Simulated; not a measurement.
# Phonon dispersion of Pd

Palladium (Pd), cubic, space group Fm3̄m (No. 225); a = 3.875 Å. Frequencies computed with PBEsol by linear response on a 4 × 4 × 4 mesh of wavevectors (a plane-wave cutoff of 420 eV and 24 × 24 × 24 k-points), at the computed lattice constants. The density of states is smoothed a little.

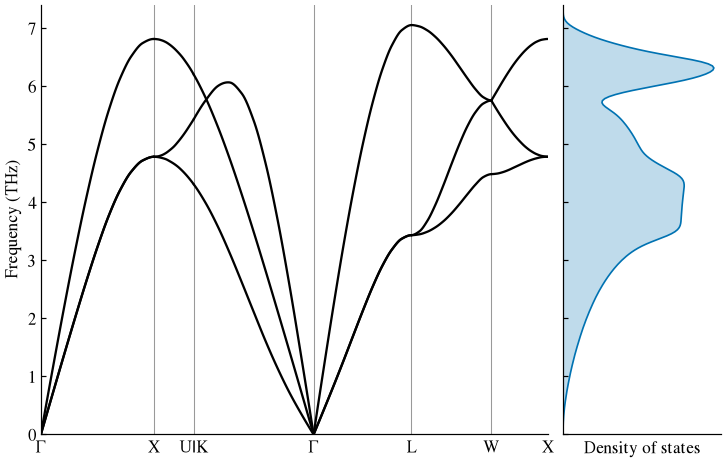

There is one atom in the primitive cell, so all three branches are acoustic. The highest frequency on these lines is 7.06 THz, at L. The density of states peaks near 6.33 THz; half of all modes lie below 4.44 THz. Along Γ–X, for example, the two lowest branches coincide: they are the transverse acoustic pair, which reaches 4.79 THz at X. The slopes of the acoustic branches next to Γ give speeds of sound towards X of 2.6 km/s for the two transverse waves and 4.2 km/s for the longitudinal one.

The run (DFPT phonons, PBEsol, Pd, 1 atom, k-mesh 24×24×24, cutoff 420 eV, q-mesh 4×4×4) took 5.4 min on 4 threads of Arm Neoverse V2, shared host.
